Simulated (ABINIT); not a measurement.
# Band structure of CsH

CsH, cubic, space group Pm3̄m (No. 221), with a = 3.818 Å. The bands below were calculated in ABINIT with the LDA functional (a plane-wave cutoff of 844 eV). Dots are the computed points. Zero is the top of the valence band.

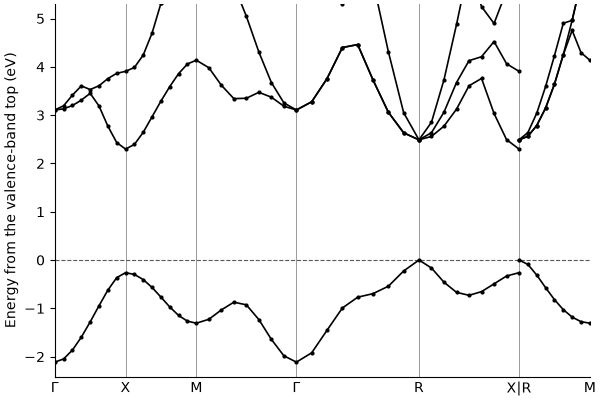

On the lines shown, the highest filled state is at R, the lowest empty one at X. The gap between them is 2.30 eV and indirect; the smallest vertical gap is 2.49 eV, at R. The uppermost valence band stands alone and spans 2.1 eV. LDA as a rule gives too small a gap, so the measured one is probably larger. Spin–orbit coupling isn't included. The run says nothing on whether this crystal structure is the stable one.

Wall times in the study that this comes from, which may hold more runs than are used here (ABINIT, LDA, CsH, 2 atoms, cutoff 31 Ha), all on 1 thread of Arm Neoverse V2, shared host:

| run | k-mesh | wall time |
| --- | --- | --- |
| SCF | 6×6×6 | 15 s |
| bands | – | 32 s |

Each time is that of one step. Some steps read the files of earlier runs, which need not all be listed here.
